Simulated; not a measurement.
## Single-point calculation, with input and output: CuAu$_{3}$

The run: single-point calculation of CuAu$_{3}$ (4 atoms in the cell). Method and program: DFT PBE, scalar-relativistic, plane waves, PAW, no spin polarisation.

The structure derives from an entry of the Crystallography Open Database. Figures and captions count atoms from 1; the log counts them from 0 in places.

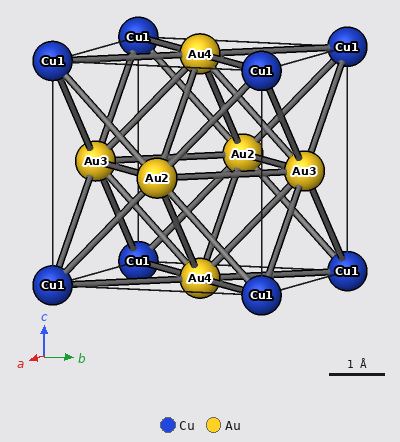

Fig. 1: The structure (ball-and-stick view of the cell of the calculation, seen slightly off an axis; atoms are numbered from 1 in the order of the input). Near neighbours in the crystal (not all of them lie inside the picture): Cu has 12 Au at 2.92 Å; Au has 8 Au at 2.92 Å and 4 Cu at 2.92 Å.

Input:
```yaml
crystal:
  lattice:
    - [4.1274424714, 0.0, 0.0]
    - [0.0, 4.1274424714, 0.0]
    - [0.0, 0.0, 4.1274424714]
  atoms:
    - { symbol: Cu, position: [0.0, 0.0, 0.0] }
    - { symbol: Au, position: [0.0, 0.5, 0.5] }
    - { symbol: Au, position: [0.5, 0.0, 0.5] }
    - { symbol: Au, position: [0.5, 0.5, 0.0] }
basis:
  ecutwfc: 420
kpoints:
  mp_grid: { grid: [10, 10, 10] }
hamiltonian:
  xc: pbe
scf:
  occupations: { method: gaussian, width: 0.1 }
output:
  forces: true
  stress: true
  eigenvalues: true
```

Launched with:
```bash
dft run input.yaml --threads 1 --pin off --max-ram 2560MiB --backend cpu --events-out ev --progress --plain --runs-dir out
```

Log:
```
Engine: dft, aarch64-unknown-linux-gnu
Pseudopotentials: kind: paw
Pseudopotential: Cu, paw, valence charge 19, recommended cutoff 420 eV (normal), Cu.paw
Pseudopotential: Au, paw, valence charge 19, recommended cutoff 420 eV (normal), Au.paw
Functional definition: PBE
  parameter kappa = 0.804
  parameter beta = 0.06672455060314922
  exchange = pbe_x(kappa = kappa, mu = beta*pi^2/3)
  correlation = pbe_c(beta = beta)
Crystal: 4 atoms, lattice volume = 70.314 Å³
Basis set: ecut = 420 eV, 1357 PW (Γ), exchange–correlation on 60×60×60 points (8 copies of the dense FFT grid, shifted against one another)
Bands: 46, of which v1, the nominal top of the filled ones, is band 38 counted from 1 (37 counted from 0)
Symmetry: 48 space group operations
Space group: Pm-3m (ITA 221), of the structure as read, at distance tolerance 4.1e-5 Å
k-points: 56 of 1000
Non-local potential: Cu, projectors of the file, l = 0: 3, l = 1: 2, l = 2: 3, l = 3: 1
Non-local potential: Au, projectors of the file, l = 0: 3, l = 1: 2, l = 2: 2, l = 3: 1
PAW form: soft (Blöchl's): semilocal exchange-correlation on the pseudo side does not see the compensation charge
PAW one-centre angular grid: Cu, 590 points (default); XC on 64 Gauss nodes
PAW one-centre angular grid: Au, 590 points (default); XC on 64 Gauss nodes
Initial density: superposition of atomic densities (neutral atoms: chi_scale 0, normalization atom), corrected by the library's trained network
Initial wavefunctions: pseudopotential atomic-orbital guess
Functional: x = pbe(κ = 0.804, μ = 0.2195149727645171), c = pbe(β = 0.06672455060314922)
SCF iter   1: F=—  HF=-46073.151908 eV  |F-HF|=—  |Δ(HF+E_count)|=         —  Δρ=2.65e-3  dr2=4.53e-3  ethr=1.77e-3  ⟨swp⟩=6.1  Hψ=8592  notcnv=0  defer=38
preconditioner: auto → Kerker (q_TF=auto, 2.764 Å⁻¹)  [metal: Δε(μ)=0.091 eV  Ē_g=9.786 eV  σ=0.100 eV  W_gap=0.48  n_scr=26 (ndim 8)  ℏωp=29.4 eV  f_vac=0.000  D(μ)=1.01/eV (n_scr^D=6)]
SCF iter   2: F=—  HF=-46073.153466 eV  |F-HF|=—  |Δ(HF+E_count)|=   1.56e-3  Δρ=1.06e-3  dr2=8.04e-4  ethr=5.96e-6  ⟨swp⟩=2.1  Hψ=4702  notcnv=0  defer=46
SCF iter   3: F=—  HF=-46073.153546 eV  |F-HF|=—  |Δ(HF+E_count)|=   7.93e-5  Δρ=5.18e-4  dr2=2.62e-4  ethr=1.06e-6  ⟨swp⟩=2.7  Hψ=4305  notcnv=0  defer=46
SCF iter   4: F=—  HF=-46073.153539 eV  |F-HF|=—  |Δ(HF+E_count)|=   6.37e-6  Δρ=1.45e-4  dr2=1.60e-5  ethr=3.45e-7  ⟨swp⟩=2.0  Hψ=2703  notcnv=0  defer=46
SCF iter   5: F=—  HF=-46073.153557 eV  |F-HF|=—  |Δ(HF+E_count)|=   1.75e-5  Δρ=3.93e-5  dr2=7.76e-7  ethr=2.11e-8  ⟨swp⟩=2.0  Hψ=3158  notcnv=0  defer=46
SCF iter   6: F=—  HF=-46073.153557 eV  |F-HF|=—  |Δ(HF+E_count)|=   1.97e-8  Δρ=9.58e-6  dr2=8.91e-8  ethr=1.32e-10  ⟨swp⟩=8.6  Hψ=11397  notcnv=0
SCF iter   7: F=-46073.153557 eV  HF=-46073.153557 eV  |F-HF|=1.24e-8  |Δ(HF+E_count)|=   3.84e-9  Δρ=4.29e-6  dr2=1.82e-8  ethr=1.17e-10  ⟨swp⟩=3.9  Hψ=7557  notcnv=0
SCF 1 converged in 7 iterations: F = -46073.153557 eV  dr2 = 1.82e-8
  greatest PAW one-centre occupation: 1.000 electrons in one spin orbital (limit 2), on the Au atom at site 1 (counted from 0), in its partial waves of l = 0
```

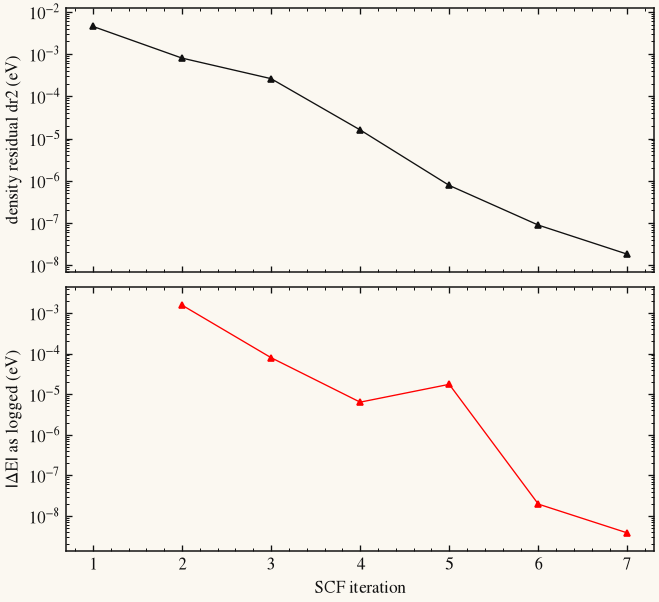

Fig. 2: Convergence of the self-consistent field: density residual dr2 and size of the energy change against the SCF iteration. The residual falls at every step.

```
SCF converged after 7 iterations
Free energy (F): -46073.153557 eV
Harris-Foulkes:  -46073.153557 eV  (|F-HF|=1.24e-8)
Internal energy: -46073.148358 eV  (E = F + TS)
E sigma→0 (E₀):  -46073.150958 eV
Entropy (-TS):   -0.005198 eV (-1.300 meV/atom)
Fermi energy:    17.224875 eV
--- Per-component energies (eV) ---
  E_band       = -1137.050942
  E_kinetic    = 2108.097584
  E_local      = -10007.244470  (includes V_loc(G=0)·N_el)
  E_nonlocal   = 620.990487
  E_hartree    = 4314.185785
  E_xc         = -769.739183
  E_vxc        = -936.016497  (∫ρ·V_xc dr)
  E_paw        = -30790.712582  (= ΣΔE_a)
  E_vpaw       = -1551.244299  (= ΣTr[D̂ρ^β])
  E_aug_tail   = 0.004445  (compensation charges beyond the density's cutoff)
  E_ewald      = -11548.730426
  E_smearing   = -0.005198  (= −TS)
  E_closure    = -0.000000  (closes the sum)
  Σ components = -46073.153557   (vs F -46073.153557, Δ=0.00e0)
--- Forces (eV/Å), atoms counted from 1 ---
  atom   1  Cu    -0.00000000     0.00000000     0.00000000
  atom   2  Au     0.00000000    -0.00000000    -0.00000000
  atom   3  Au     0.00000000    -0.00000000    -0.00000000
  atom   4  Au     0.00000000    -0.00000000    -0.00000000
  max |Σ_I F_I| component: 2.52e-28 eV/Å
--- Stress (GPa, compression-positive) ---
       -6.889828      -0.000000       0.000000
       -0.000000      -6.889828       0.000000
        0.000000       0.000000      -6.889828
  P = ⅓ Tr σ = -6.8898 GPa (-68.898 kbar)
--- Band table (eV; the first three rows and the last of 56) ---
  k-point 0: bands = ["-94.5487", "-88.0525", "-88.0425", "-88.0425", "-51.9440", "-51.9440", "-51.9440", "-39.5580", "-39.5580", "-39.5580", "-39.4696", "-39.4696", "-39.4696", "-39.4281", "-39.4281", "-39.4281", "8.3625", "10.7273", "11.4199", "11.4199", "11.4199", "11.5198", "11.5198", "13.5544", "13.5544", "13.5544", "14.5926", "14.5926", "15.3561", "15.6816", "15.6816", "15.6816", "15.7231", "15.7231", "15.8982", "15.8982", "15.8982", "18.5161", "18.5161", "18.5161", "22.3951", "22.3951", "23.1876", "26.7355", "26.7355", "26.7355"]
  k-point 1: bands = ["-94.5487", "-88.0523", "-88.0428", "-88.0425", "-51.9440", "-51.9440", "-51.9440", "-39.5562", "-39.5562", "-39.5549", "-39.4700", "-39.4700", "-39.4697", "-39.4313", "-39.4294", "-39.4294", "8.4704", "10.7888", "11.4473", "11.4726", "11.4726", "11.5355", "11.5967", "13.5152", "13.5652", "13.5652", "14.5272", "14.6039", "15.2892", "15.4274", "15.4274", "15.6817", "15.6867", "15.7038", "15.8173", "15.8173", "15.8982", "17.7531", "18.8807", "18.8807", "22.3753", "22.6937", "23.7266", "26.6838", "26.7142", "26.7142"]
  k-point 2: bands = ["-94.5487", "-88.0517", "-88.0434", "-88.0425", "-51.9440", "-51.9440", "-51.9440", "-39.5514", "-39.5514", "-39.5461", "-39.4714", "-39.4714", "-39.4699", "-39.4408", "-39.4329", "-39.4329", "8.7874", "10.9608", "11.5242", "11.5704", "11.6291", "11.6291", "11.8177", "13.4076", "13.5853", "13.5853", "14.3382", "14.6315", "14.8636", "14.8636", "15.0912", "15.5750", "15.6559", "15.6592", "15.6592", "15.6821", "15.8983", "16.3824", "19.7204", "19.7204", "22.3212", "22.5382", "25.5297", "26.2913", "26.2913", "26.6033"]
  k-point 55: bands = ["-94.5487", "-88.0459", "-88.0459", "-88.0459", "-51.9441", "-51.9441", "-51.9441", "-39.6085", "-39.5327", "-39.5327", "-39.5327", "-39.4461", "-39.4461", "-39.4248", "-39.4248", "-39.4248", "10.8750", "10.9279", "10.9279", "10.9279", "12.8125", "12.8125", "12.8125", "13.5223", "13.5223", "13.5223", "13.9648", "13.9648", "15.3873", "15.3873", "15.3873", "15.7264", "15.7264", "15.7264", "15.7601", "15.7601", "16.6075", "16.6499", "16.6499", "16.6499", "19.7404", "19.7404", "19.7404", "20.8523", "31.9229", "32.2377"]
```

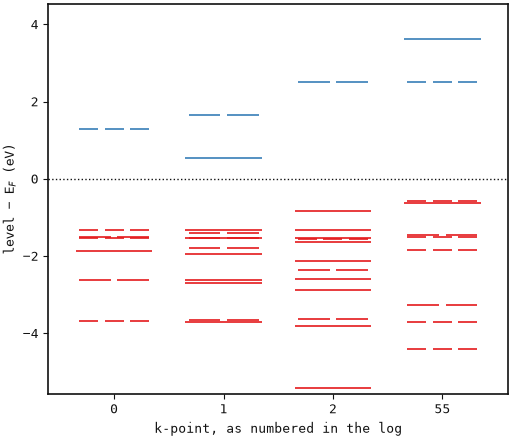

Fig. 3: Kohn–Sham levels near the Fermi level (dotted) at the few k-points that the log prints; levels within 0.02 eV of each other stand side by side. The system is metallic on the full mesh.

Results in brief:

- outcome: converged
- space group (tolerance 0.01 Å): Pm-3m (221)
- electrons treated: 76
- free energy: −46073.1536 eV
- Fermi energy: 17.225 eV
- gap on the k-point mesh: none (metallic)
- pressure: −6.89 GPa
- largest force (length of the vector): under 0.001 eV/Å
- hardware: 1 thread of an Arm (aarch64) CPU, shared host
- wall time: 10 s
- peak memory: 0.41 GiB

Remarks:

Spin–orbit coupling is left out, which matters for Au. The cell is under a tension of 6.9 GPa at this level, so it is not at its equilibrium volume.
